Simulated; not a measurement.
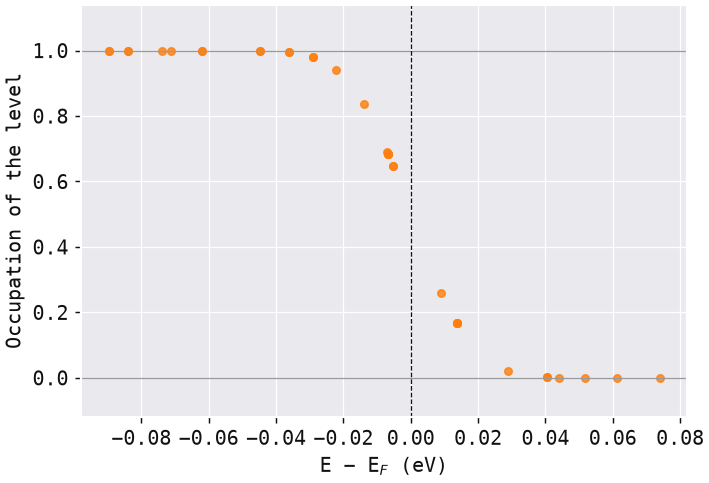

Occupations of the one-electron levels of the k mesh against their energy, from a run on ZrHg, space group P4/mmm, 2 atoms in the cell, with the program.

Q: Name the smearing function and its width.

A: Gaussian smearing with a width of 0.02 eV. The occupations stay between 0 and 1 and die off fast, as an error function; the slope at the Fermi level is 1/(√π × width).

The run behind this (2 atoms in its input) took 9 min of wall time on one thread of Arm Neoverse V1. The host was shared, so the time is rough. The program was a development build.
